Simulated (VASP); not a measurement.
# Band structure of InSe

InSe (space group P6₃/mmc, No. 194); a = 4.021 Å and c = 18.911 Å. The bands below were taken from an AM05 calculation with spin–orbit coupling by VASP (5 × 5 × 1 k-points). Dots are the computed points. Zero is the top of the valence band.

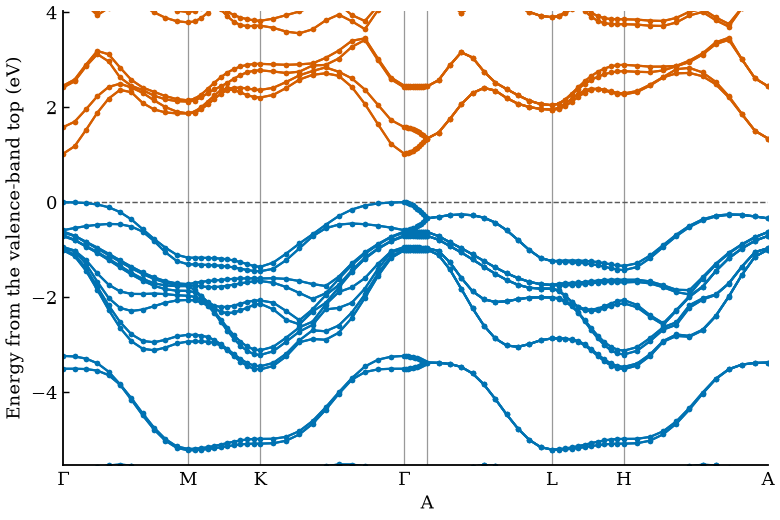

Both band edges lie at Γ on this path. The smallest gap on the path, 1.02 eV, is a vertical one to within 0.01 eV. The top valence bands (12 of them) reach down to −5.2 eV. Gaps from AM05 tend to fall short of measured ones, often by a third or more. Whether InSe takes this structure at room conditions isn't tested here.

| point | highest filled (eV) | lowest empty (eV) | difference (eV) |
| --- | --- | --- | --- |
| Γ | 0.00 | 1.02 | 1.02 |
| M | −1.17 | 1.87 | 3.04 |
| K | −1.36 | 2.20 | 3.57 |
| A | −0.34 | 1.34 | 1.68 |
| L | −1.24 | 1.95 | 3.19 |
| H | −1.34 | 2.27 | 3.61 |

Run time: 9.5 min on 4 MPI ranks of Intel Xeon 6975P-C (Granite Rapids), shared host (VASP, SCF and bands, AM05, spin-orbit, InSe, 8 atoms, k-mesh 5×5×1, cutoff 400 eV).
